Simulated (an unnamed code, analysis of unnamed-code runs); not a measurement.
**Core levels around Ir_W in Na2WO4 (Fd-3m)**

Aim: core-level binding energies of the atoms next to Ir_W in Na2WO4 (Fd-3m), against far atoms. Model: a cell of 56 host atoms with 1 W taken out and 1 Ir put in, relaxed beforehand.

Program: the unnamed code. Level of theory: plane-wave PAW DFT, PBEsol; single point of a charged defect supercell with a full core hole on one atom; PAW set soft_1. Results are calculated unless marked as measured.

### 1. Set-up

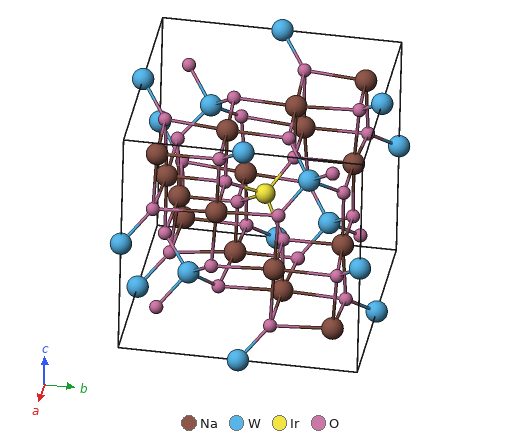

Start, viewed slightly off an axis; sodium brown, tungsten blue, iridium yellow, oxygen pink. Some periodic images of atoms are drawn too.

The cell holds 56 atoms: 16 Na, 7 W, 1 Ir and 32 O. Cell: a = 9.109 Å, b = 9.109 Å, c = 9.109 Å, α = 90.0°, β = 90.0°, γ = 90.0°. It derives from Na2WO4 (space group Fd-3m). Nearest the centre at fractional (0.500, 0.500, 0.500): Ir24 at 0.41 Å, O53 at 1.72 Å, O47 at 1.93 Å, O42 at 1.93 Å, O52 at 1.94 Å, Na5 at 3.55 Å, Na1 at 3.55 Å, Na9 at 3.56 Å. The cell carries charge −2.

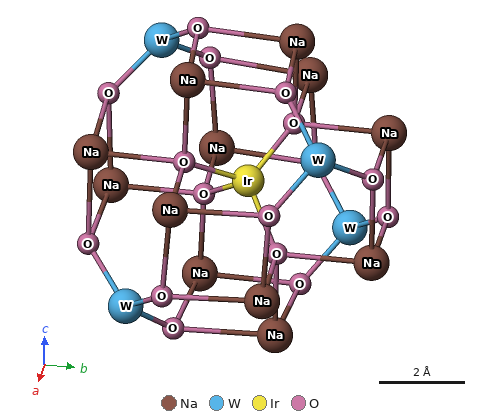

The atoms within 5 Å of the centre.

The cell's shortest repeat is 9.1 Å.

### 2. A core hole on one atom

The cell is charged (−2), so each hole is a run of its own, at one more unit of charge.

Contents of core.qm2_M1.O_a/input.yaml:

```yaml
crystal:
  lattice:
    - [9.10882359, 0.0, 0.0]
    - [0.0, 9.10882359, 0.0]
    - [0.0, 0.0, 9.10882359]
  atoms:
    - { symbol: Na, position: [0.14583239316, 0.38502777322, 0.38403573956] }
    - { symbol: Na, position: [0.12172083007, 0.87297042519, 0.87201757054] }
    - { symbol: Na, position: [0.62183266812, 0.37557861292, 0.86822918534] }
    - { symbol: Na, position: [0.62183370202, 0.86918042767, 0.37463323754] }
    - { symbol: Na, position: [0.38443171681, 0.14625498508, 0.38395460016] }
    - { symbol: Na, position: [0.37498957002, 0.62237652782, 0.8681935561] }
    - { symbol: Na, position: [0.87241080584, 0.12225741784, 0.87202081079] }
    - { symbol: Na, position: [0.86863677946, 0.62233281233, 0.37460126021] }
    - { symbol: Na, position: [0.38443647032, 0.38493454767, 0.14522883674] }
    - { symbol: Na, position: [0.37500924789, 0.86916894506, 0.62143714896] }
    - { symbol: Na, position: [0.86867896549, 0.37554907068, 0.62141134619] }
    - { symbol: Na, position: [0.87241282605, 0.87295968388, 0.12132160242] }
    - { symbol: Na, position: [0.12913172747, 0.12972996112, 0.1287550441] }
    - { symbol: Na, position: [0.12632144345, 0.62145985103, 0.62049258295] }
    - { symbol: Na, position: [0.62085041279, 0.12687765716, 0.62040351884] }
    - { symbol: Na, position: [0.62083296704, 0.62136240895, 0.12590668027] }
    - { symbol: W, position: [0.247610322, 0.24814648964, 0.75316987691] }
    - { symbol: W, position: [0.24755959234, 0.75415606365, 0.2471753032] }
    - { symbol: W, position: [0.75359815626, 0.24809978354, 0.24714734724] }
    - { symbol: W, position: [0.73920996918, 0.73975866306, 0.73879438303] }
    - { symbol: W, position: [-0.00040906297, 0.00013335644, 0.50005674008] }
    - { symbol: W, position: [-0.00042854227, 0.50099755445, -0.00085025651] }
    - { symbol: W, position: [0.50044587042, 8.504131e-05, -0.0008917835] }
    - { symbol: Ir, position: [0.52568482568, 0.52616670289, 0.52520852137] }
    - { symbol: O, position: [0.35775708331, 0.12931456293, 0.64332228627] }
    - { symbol: O, position: [0.35769890167, 0.64431715554, 0.12832580964] }
    - { symbol: O, position: [0.86781290638, 0.13475469078, 0.13380915401] }
    - { symbol: O, position: [0.86870018316, 0.63482940052, 0.63385961283] }
    - { symbol: O, position: [0.12877081753, 0.35829363888, 0.64331975738] }
    - { symbol: O_a, position: [0.13421715004, 0.86838665009, 0.13384839694] }
    - { symbol: O, position: [0.64378464823, 0.35824910497, 0.12827870212] }
    - { symbol: O, position: [0.63425084063, 0.86920711641, 0.63383659596] }
    - { symbol: O, position: [0.13424653896, 0.13480984828, 0.86737807577] }
    - { symbol: O, position: [0.12870103801, 0.64432748074, 0.35732008156] }
    - { symbol: O, position: [0.64376033519, 0.12926403282, 0.35731466651] }
    - { symbol: O, position: [0.63422993988, 0.63478968676, 0.86821600187] }
    - { symbol: O, position: [0.35952674657, 0.3600582272, 0.8689059672] }
    - { symbol: O, position: [0.35949677373, 0.86986681735, 0.35908669841] }
    - { symbol: O, position: [0.8693509509, 0.36000491244, 0.3590487945] }
    - { symbol: O, position: [0.85369823981, 0.85427471377, 0.85333362141] }
    - { symbol: O, position: [0.38899864786, 0.11391046971, 0.11292742316] }
    - { symbol: O, position: [0.37095894546, 0.61941395308, 0.61846956656] }
    - { symbol: O, position: [0.88602079393, 0.11288695641, 0.61350535303] }
    - { symbol: O, position: [0.88600364375, 0.61443944449, 0.11191417586] }
    - { symbol: O, position: [0.11340656151, 0.38957275997, 0.11298376981] }
    - { symbol: O, position: [0.11235764945, 0.88657666159, 0.61351176993] }
    - { symbol: O, position: [0.61898034544, 0.37152215652, 0.61854569802] }
    - { symbol: O, position: [0.6138790031, 0.88653668148, 0.1119035735] }
    - { symbol: O, position: [0.11343066659, 0.11396711625, 0.38863394235] }
    - { symbol: O, position: [0.11234647991, 0.61445470021, 0.88560186808] }
    - { symbol: O, position: [0.61387650885, 0.11288111733, 0.88556500168] }
    - { symbol: O, position: [0.61896927349, 0.61947654557, 0.37052968765] }
    - { symbol: O, position: [0.39080560578, 0.39127135163, 0.39018310519] }
    - { symbol: O, position: [0.38474316752, 0.88823608707, 0.88724333559] }
    - { symbol: O, position: [0.88771489166, 0.38530887085, 0.88729074445] }
    - { symbol: O, position: [0.88771919632, 0.88827748186, 0.38437361834] }
total_charge: -1
basis:
  ecutwfc: 420
  xc_grid: 2
hamiltonian:
  xc: pbesol
  pseudopotentials:
    kind: paw
    core_hole: { O_a: "1s" }
    paw: { folder: soft_1 }
    xc_functional: pbe
kpoints:
  mp_grid: { grid: [1, 1, 1] }
magnetization:
  spin_polarized: true
  initial_magnetization: 1
  spin_locking: { lock_magnetization: hard }
scf:
  occupations: { method: fermi_dirac, width: 0.01 }
  max_iter: 100
output: {}
```

The run is started by

```
$ dft run input.yaml --threads 4 --pin off --max-ram 11304MiB --backend cpu --events-out ev --progress --plain --runs-dir out
```

Numbers of over 12 decimals in the logs are rounded to 6 here.

Log:

```text
[... repeated set-up lines and file paths are left out, and long positions are rounded to six places ...]
Engine: dft, aarch64-unknown-linux-gnu
Pseudopotentials: kind: paw
Pseudopotential: Na, paw, valence charge 9, recommended cutoff 420 eV (normal), soft_1/Na.paw
Pseudopotential: W, paw, valence charge 14, recommended cutoff 420 eV (normal), soft_1/W.paw
Pseudopotential: Ir, paw, valence charge 17, recommended cutoff 420 eV (normal), soft_1/Ir.paw
Pseudopotential: O, paw, valence charge 6, recommended cutoff 420 eV (normal), soft_1/O.paw
Pseudopotential: O_a, paw, valence charge 7, recommended cutoff 420 eV (normal), soft_1/O.paw, 1s core hole on 1 atom (core spin parallel to the valence's): core energy change +676.483914 eV an atom, in the total energy; [...]
Several datasets of one element share the cell: O, O_a
Functional definition: PBEsol
  exchange = pbesol_x
  correlation = pbesol_c
Crystal: 56 atoms, lattice volume = 755.765 Å³
Basis set: ecut = 420 eV, 14771 PW (Γ), exchange–correlation on 128×128×128 points (8 copies of the dense FFT grid, shifted against one another)
Bands: 283, of which v1, the nominal top of the filled ones, is band 227 counted from 1 (226 counted from 0)
Symmetry: 1 space group operations
Space group: P1 (ITA 1), of the structure as read, at distance tolerance 9.1e-5 Å
Magnetic group: BNS 1.1 (UNI 1), of the structure as read, at distance tolerance 9.1e-5 Å
k-points: 1
Non-local potential: Na, projectors of the file, l = 0: 3, l = 1: 2, l = 2: 1
Non-local potential: W, projectors of the file, l = 0: 3, l = 1: 2, l = 2: 2, l = 3: 1
Non-local potential: Ir, projectors of the file, l = 0: 3, l = 1: 2, l = 2: 2, l = 3: 1
Non-local potential: O, projectors of the file, l = 0: 2, l = 1: 2, l = 2: 1
Non-local potential: O_a, projectors of the file, l = 0: 2, l = 1: 2, l = 2: 1
PAW form: soft (Blöchl's): semilocal exchange-correlation on the pseudo side does not see the compensation charge
PAW frozen core: Na, regenerated for the run's functional, and the local potential with it (the file was generated under x = pbe(κ = 0.804, μ = 0.219515), c = pbe(β = 0.066725))
PAW frozen core: W, regenerated for the run's functional, and the local potential with it (the file was generated under x = pbe(κ = 0.804, μ = 0.219515), c = pbe(β = 0.066725))
PAW frozen core: Ir, regenerated for the run's functional, and the local potential with it (the file was generated under x = pbe(κ = 0.804, μ = 0.219515), c = pbe(β = 0.066725))
PAW frozen core: O, regenerated for the run's functional, and the local potential with it (the file was generated under x = pbe(κ = 0.804, μ = 0.219515), c = pbe(β = 0.066725))
PAW frozen core: O_a, regenerated for the run's functional, and the local potential with it (the file was generated under x = pbe(κ = 0.804, μ = 0.219515), c = pbe(β = 0.066725))
PAW one-centre angular grid: Na, 110 points (default); XC on 64 Gauss nodes
PAW one-centre angular grid: W, 590 points (default); XC on 64 Gauss nodes
PAW one-centre angular grid: Ir, 590 points (default); XC on 64 Gauss nodes
PAW one-centre angular grid: O, 110 points (default); XC on 64 Gauss nodes
PAW one-centre angular grid: O_a, 110 points (default); XC on its mesh's 2293 points in the sphere
Initial density: superposition of atomic densities (chi_scale 0.1, normalization cell, long waves kept (reshape's long-wave potential 0.31 eV rms))
Starting moments: Σ|m| = 1 μB on 56 of 56 sites
Initial wavefunctions: pseudopotential atomic-orbital guess
Functional: x = pbesol(κ = 0.804, μ = 0.123457), c = pbesol(β = 0.046)
SCF iter   1: F=—  HF=-124713.084696 eV  |F-HF|=—  |Δ(HF+E_count)|=         —  Δρ=5.88e-2 (↑5.60e-2 ↓5.88e-2)  dr2=1.80e2  dr2_m=3.02e-1  M=1.000 μB ∫|m|=1.273 μB  β_m=0.30  ethr=3.10e-3  ⟨swp⟩=6.0  Hψ=1985  notcnv=0
preconditioner: auto → Resta (q_TF=auto, 2.505 Å⁻¹)  ε∞=3.8  [insulator: Δε(μ)=0.414 eV  Ē_g=12.927 eV  σ=0.010 eV  W_gap=1.00  n_scr=202 (ndim 8)  ℏωp=21.8 eV  f_vac=0.000  D(μ)=0.00/eV (n_scr^D=0)  ε∞_Penn≈3.8]
spin=Collinear: Resta preconditioning applied to the charge; magnetization (m = ρ↑ − ρ↓) channel mixes plain (no charge-response kernel on spin).
SCF iter   2: F=—  HF=-124677.803658 eV  |F-HF|=—  |Δ(HF+E_count)|=    3.53e1  Δρ=3.29e-2 (↑3.15e-2 ↓3.29e-2)  dr2=5.50e1  dr2_m=1.65e-1  M=1.000 μB ∫|m|=1.289 μB  β_m=0.45  ethr=3.10e-3  ⟨swp⟩=3.0  Hψ=1038  notcnv=0  defer=96
SCF iter   3: F=—  HF=-124661.750809 eV  |F-HF|=—  |Δ(HF+E_count)|=    1.61e1  Δρ=1.15e-2 (↑1.12e-2 ↓1.15e-2)  dr2=6.29e0  dr2_m=2.22e-2  M=1.000 μB ∫|m|=1.311 μB  β_m=0.56  ethr=3.10e-3  ⟨swp⟩=3.0  Hψ=1027  notcnv=0  defer=103
SCF iter   4: F=—  HF=-124659.860492 eV  |F-HF|=—  |Δ(HF+E_count)|=    1.89e0  Δρ=1.69e-2 (↑1.69e-2 ↓7.95e-3)  dr2=8.02e0  dr2_m=2.65e-1  M=1.000 μB ∫|m|=1.239 μB  β_m=0.68  ethr=1.39e-3  ⟨swp⟩=6.0  Hψ=884  notcnv=0  defer=99
SCF iter   5: F=—  HF=-124660.526101 eV  |F-HF|=—  |Δ(HF+E_count)|=   6.66e-1  Δρ=1.06e-2 (↑1.06e-2 ↓6.04e-3)  dr2=4.66e0  dr2_m=7.22e-2  M=1.000 μB ∫|m|=1.344 μB  β_m=0.57  ethr=1.39e-3  ⟨swp⟩=4.0  Hψ=965  notcnv=0  defer=98
SCF iter   6: F=—  HF=-124659.950253 eV  |F-HF|=—  |Δ(HF+E_count)|=   5.76e-1  Δρ=7.62e-3 (↑7.62e-3 ↓4.12e-3)  dr2=1.96e0  dr2_m=5.05e-2  M=1.000 μB ∫|m|=1.350 μB  β_m=0.55  ethr=1.03e-3  ⟨swp⟩=2.0  Hψ=673  notcnv=0  defer=101
SCF iter   7: F=—  HF=-124659.740291 eV  |F-HF|=—  |Δ(HF+E_count)|=   2.10e-1  Δρ=6.27e-3 (↑6.27e-3 ↓2.32e-3)  dr2=1.41e0  dr2_m=3.90e-2  M=1.000 μB ∫|m|=1.356 μB  β_m=0.65  ethr=4.34e-4  ⟨swp⟩=3.5  Hψ=556  notcnv=0  defer=101
SCF iter   8: F=—  HF=-124659.554435 eV  |F-HF|=—  |Δ(HF+E_count)|=   1.86e-1  Δρ=4.42e-3 (↑4.42e-3 ↓1.43e-3)  dr2=6.85e-1  dr2_m=2.18e-2  M=1.000 μB ∫|m|=1.354 μB  β_m=0.73  ethr=3.12e-4  ⟨swp⟩=2.5  Hψ=664  notcnv=0  defer=102
SCF iter   9: F=—  HF=-124659.459287 eV  |F-HF|=—  |Δ(HF+E_count)|=   9.51e-2  Δρ=1.41e-3 (↑1.41e-3 ↓9.70e-4)  dr2=6.28e-2  dr2_m=2.25e-3  M=1.000 μB ∫|m|=1.291 μB  β_m=0.60  ethr=1.51e-4  ⟨swp⟩=5.5  Hψ=687  notcnv=0  defer=102
SCF iter  10: F=—  HF=-124659.458271 eV  |F-HF|=—  |Δ(HF+E_count)|=   1.02e-3  Δρ=1.60e-3 (↑1.60e-3 ↓4.96e-4)  dr2=8.92e-2  dr2_m=3.37e-3  M=1.000 μB ∫|m|=1.320 μB  β_m=0.60  ethr=1.39e-5  ⟨swp⟩=8.0  Hψ=1041  notcnv=0  defer=96
[...]
SCF iter  15: F=—  HF=-124659.455690 eV  |F-HF|=—  |Δ(HF+E_count)|=   2.19e-4  Δρ=9.88e-5 (↑9.88e-5 ↓7.10e-5)  dr2=2.38e-4  dr2_m=2.27e-5  M=1.000 μB ∫|m|=1.297 μB  β_m=0.44  ethr=3.02e-6  ⟨swp⟩=2.0  Hψ=474  notcnv=0  defer=96
SCF iter  16: F=—  HF=-124659.455998 eV  |F-HF|=—  |Δ(HF+E_count)|=   3.07e-4  Δρ=8.11e-4 (↑8.11e-4 ↓7.48e-5)  dr2=1.43e-2  dr2_m=1.07e-3  M=1.000 μB ∫|m|=1.305 μB  β_m=0.44  ethr=5.25e-8  ⟨swp⟩=2.0  Hψ=877  notcnv=0  defer=96
SCF iter  17: F=—  HF=-124659.455790 eV  |F-HF|=—  |Δ(HF+E_count)|=   2.08e-4  Δρ=4.07e-4 (↑4.07e-4 ↓5.28e-5)  dr2=4.01e-3  dr2_m=2.59e-4  M=1.000 μB ∫|m|=1.301 μB  β_m=0.31  ethr=5.25e-8  ⟨swp⟩=2.0  Hψ=959  notcnv=0  defer=96
SCF iter  18: F=—  HF=-124659.455709 eV  |F-HF|=—  |Δ(HF+E_count)|=   8.05e-5  Δρ=5.78e-5 (↑5.78e-5 ↓2.25e-5)  dr2=8.57e-5  dr2_m=5.89e-6  M=1.000 μB ∫|m|=1.298 μB  β_m=0.65  ethr=5.25e-8  ⟨swp⟩=2.0  Hψ=661  notcnv=0  defer=96
SCF iter  19: F=—  HF=-124659.457420 eV  |F-HF|=—  |Δ(HF+E_count)|=   1.71e-3  Δρ=4.36e-5 (↑4.36e-5 ↓1.19e-5)  dr2=5.35e-5  dr2_m=2.58e-6  M=1.000 μB ∫|m|=1.299 μB  β_m=0.57  ethr=1.89e-8  ⟨swp⟩=2.0  Hψ=919  notcnv=0  defer=96
SCF iter  20: F=—  HF=-124659.457418 eV  |F-HF|=—  |Δ(HF+E_count)|=   1.12e-6  Δρ=1.19e-5 (↑1.19e-5 ↓8.78e-6)  dr2=3.36e-6  dr2_m=2.52e-7  M=1.000 μB ∫|m|=1.299 μB  β_m=0.49  ethr=1.18e-8  ⟨swp⟩=2.0  Hψ=503  notcnv=0  defer=96
SCF iter  21: F=—  HF=-124659.457418 eV  |F-HF|=—  |Δ(HF+E_count)|=   9.25e-8  Δρ=1.66e-5 (↑1.66e-5 ↓2.94e-6)  dr2=5.47e-6  dr2_m=4.67e-7  M=1.000 μB ∫|m|=1.299 μB  β_m=0.49  ethr=7.41e-10  ⟨swp⟩=2.0  Hψ=671  notcnv=0  defer=96
SCF iter  22: F=—  HF=-124659.457418 eV  |F-HF|=—  |Δ(HF+E_count)|=   7.01e-8  Δρ=6.01e-6 (↑6.01e-6 ↓1.93e-6)  dr2=8.06e-7  dr2_m=6.58e-8  M=1.000 μB ∫|m|=1.299 μB  β_m=0.48  ethr=7.41e-10  ⟨swp⟩=1.0  Hψ=470  notcnv=0  defer=96
SCF iter  23: F=—  HF=-124659.457418 eV  |F-HF|=—  |Δ(HF+E_count)|=   8.47e-9  Δρ=2.11e-6 (↑2.11e-6 ↓9.80e-7)  dr2=1.05e-7  dr2_m=6.83e-9  M=1.000 μB ∫|m|=1.299 μB  β_m=0.40  ethr=1.78e-10  ⟨swp⟩=1.5  Hψ=475  notcnv=0  defer=96
SCF iter  24: F=-124659.457418 eV  HF=-124659.457418 eV  |F-HF|=4.51e-9  |Δ(HF+E_count)|=   2.24e-9  Δρ=5.97e-7 (↑5.97e-7 ↓2.68e-7)  dr2=6.88e-9  dr2_m=5.61e-10  M=1.000 μB ∫|m|=1.299 μB  ethr=2.21e-11  ⟨swp⟩=2.0  Hψ=975  notcnv=0
SCF 1 converged in 24 iterations: F = -124659.457418 eV  dr2 = 6.88e-9
  greatest PAW one-centre occupation: 1.000 electrons in one spin orbital (limit 2), on the Ir atom at site 23 (counted from 0), in its partial waves of l = 0
SCF converged after 24 iterations
Stability checked in part: among states of this total moment the steps that led to this state did not find it unstable. No probe was made; neither looks for a lower state of another moment (fixed_total_moment; see scf.lower_state_search)
Magnetization: 1.0000 μB (227.0000 up, 226.0000 down)
Absolute magnetization: 1.3084 μB (∫|ρ↑−ρ↓|, with the PAW one-centre terms)
Spin contamination: 0.0164 ħ² per cell (⟨S²⟩ above its minimum at these occupations)
Per-site moments (μB) at R_I (Å): [(0.00259512, 0.921048), (-0.000435537, 0.973288), (-9.350468187250479e-6, 0.938343), [... 53 left out ...]
Free energy (F): -124659.457418 eV
Harris-Foulkes:  -124659.457418 eV  (|F-HF|=4.51e-9)
Internal energy: -124659.455045 eV  (E = F + TS)
E sigma→0 (E₀):  -124659.456231 eV
Entropy (-TS):   -0.002374 eV (-0.042 meV/atom)
Fermi energy:    8.096801 (↑ 8.095781, ↓ 8.178471) eV
--- Per-component energies (eV) ---
  E_band       = -5940.529756
  E_kinetic    = 10683.778137
  E_local      = -43326.752392  (includes V_loc(G=0)·N_el)
  E_nonlocal   = 6215.819939
  E_hartree    = 15199.066838
  E_xc         = -4928.538041
  E_vxc        = -5519.510695  (∫ρ·V_xc dr)
  E_paw        = -77798.385540  (= ΣΔE_a)
  E_vpaw       = -4392.025376  (= ΣTr[D̂ρ^β])
  E_aug_tail   = 0.027220  (compensation charges beyond the density's cutoff)
  E_ewald      = -31384.742498
  E_core_change = 680.271292  (= ΣΔE_core)
  E_smearing   = -0.002374  (= −TS)
  E_closure    = -0.000000  (closes the sum)
  E_deformation_potential = -14.099689  (in the stress; not in F)
  Σ components = -124659.457418   (vs F -124659.457418, Δ=0.00e0)
```

Wall time 25 s (4 threads of Arm Neoverse V1, shared host); peak memory 1.4 GiB; 93 s of CPU time.

The column dr2 measures how far the density is from self-consistency, as an energy; F and HF (Harris–Foulkes) agree once it is small.

### 3. The other atoms

The same input with the label on another atom. Differences of total energies between atoms of one element are shifts of the binding energy; the hole's own image term cancels, but its interaction with the images of the charged defect depends on where it sits, and is left in.

```
atom  shell  distance (Å)  shift from the farthest atom (eV)  time
 Na5     1s          3.55                              -0.76  17 s
 Na3     1s          3.71                              -0.47  18 s
Na12     1s          5.91                              +0.00  20 s
 O53     1s          1.72                              -3.58  17 s
 O47     1s          1.93                              -1.59  23 s
 O30     1s          5.79                              +0.00  25 s
```

### 4. Results

| Item | Value |
| --- | --- |
| shift of O 1s on O53, 1.7 Å from the centre | -3.58 eV |
| shift of O 1s on O47, 1.9 Å from the centre | -1.59 eV |
| shift of Na 1s on Na5, 3.6 Å from the centre | -0.76 eV |
| shift of Na 1s on Na3, 3.7 Å from the centre | -0.47 eV |

What this shows: The largest shift is -3.58 eV, on O53: a lower binding energy, as for an atom that has gained charge or whose hole is screened by the defect's electrons. Total-energy differences hold the final-state screening. The far atom is only some ångströms off, so it stands for the bulk roughly; holes see their images. Limits: sampling at the zone centre alone can move energies of charged and open-shell states by tenths of an eV or more in cells of this size; PBEsol makes the gap too small and tends to spread out bound carriers; spin–orbit coupling, which can matter with heavy atoms, is left out.

[Logs are printed without paths, hosts, clocks, repeated set-up lines and the standing remarks that a program may print on its own settings, such as how far it seeks lower states.]

[Hosts, paths, dates, database ids (printed as entryN), source tags and the programs' standing remarks are cut or masked in the printed files.]

[For some hosts the program warned that the k-mesh of the response run may be too coarse for force constants and the static dielectric constant; such warnings are not shown here.]
